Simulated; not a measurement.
# SiC: band gap under strain

Moissanite 3C (SiC) in the cubic space group F4̄3m; a = 4.379 Å. The crystal was stretched or squeezed along [110] and left free in the directions perpendicular to that; bands by Quantum ESPRESSO with PBE. The gap is that between the band edges, searched over the whole zone.

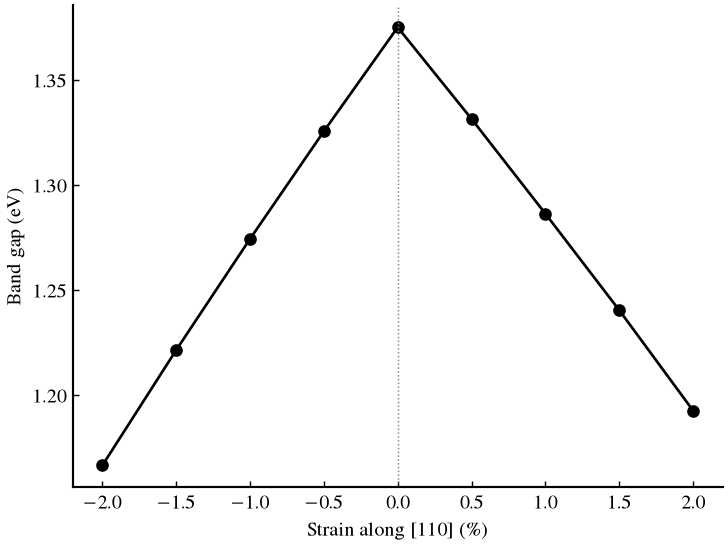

Strain of either sign narrows the gap from its 1.38 eV at rest: compression by 99 meV per percent, stretching by 87 meV per percent, taken from the steps next to rest. Such a kink is the mark of degenerate band edges: strain makes directions of the cubic crystal unequal, the levels or valleys part, and the one that moves into the gap sets it. PBE as a rule gives gaps that are too small; their change with strain is more reliable.

Values given without a source come from calculations.

Wall times in the study that this comes from, which may hold more runs than are used here (Quantum ESPRESSO's pw.x, PBE, SiC, 2 atoms, cutoff 82 Ry), all on 4 MPI ranks of Arm Neoverse V2, shared host:

| run | k-mesh | dense mesh | runs | wall time |
| --- | --- | --- | --- | --- |
| SCF | 8×8×8 | – | 3 | 2.3 to 3.2 s each |
| cell relaxation | 8×8×8 | – | 1 | 9.9 s |
| states at fixed density | 16×16×16 | 16×16×16 | 1 | 8.7 s |
| bands at fixed density | – | – | 24 | 1.7 to 14 s each |
| relaxation of atoms | 8×8×8 | – | 17 | 11 to 14 s each |
| states at fixed density | 8×8×8 | 8×8×8 | 8 | 5.9 to 6.3 s each |

Each time is that of one step. Some steps read the files of earlier runs, which need not all be listed here.

[This study's Quantum ESPRESSO runs used version 7.5.]
